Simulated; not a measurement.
# Optical absorption of TiO₂ by r²SCAN, PBE and LDA

Anatase (TiO₂), space group I4₁/amd (No. 141), a = 3.784 Å and c = 9.515 Å. The same cell was run with r²SCAN, PBE and LDA on 8 × 8 × 8 k-points, for independent particles. The plot shows ε₂ for a field across the optic axis.

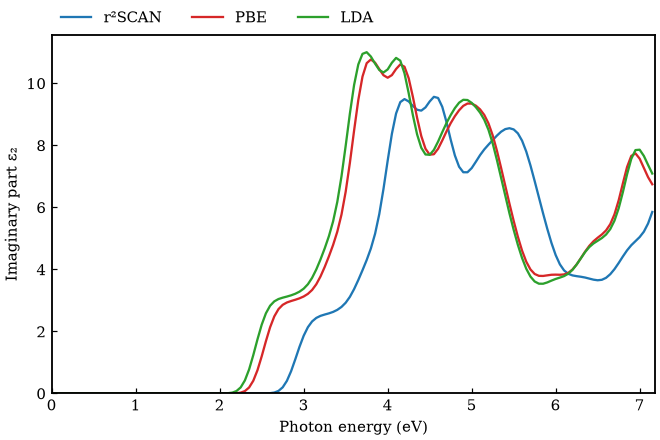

| functional | smallest vertical gap (eV) | ε∞, field across the optic axis |
| --- | --- | --- |
| r²SCAN | 2.86 | 6.14 |
| PBE | 2.46 | 6.93 |
| LDA | 2.36 | 7.15 |

r²SCAN opens the widest vertical gap, 2.86 eV, 0.50 eV more than LDA, and has the lowest ε∞. Moved up by 0.45 eV, the curve of LDA stays within 14 % of the tallest peak from that of r²SCAN. Small bumps can be left over from the k-mesh. The attraction between electron and hole is left out; it would move strength to lower energies. Local fields are left out. With r²SCAN the smallest gap of all, 2.55 eV on the mesh, is indirect; the weak absorption that sets in there needs phonons and is missing here. All of these functionals as a rule give too small a gap.

Unless a measurement is named, the values are calculated.

Measured cost of the runs behind these results (SCF and optical response, TiO2, 6 atoms, k-mesh 8×8×8, dense mesh 8×8×8), all on 4 threads of Arm Neoverse V2, shared host:

| level | cutoff | wall time |
| --- | --- | --- |
| PBE | 420 eV | 25 s |
| LDA | 420 eV | 26 s |
| r2SCAN | 500 eV | 48 s |
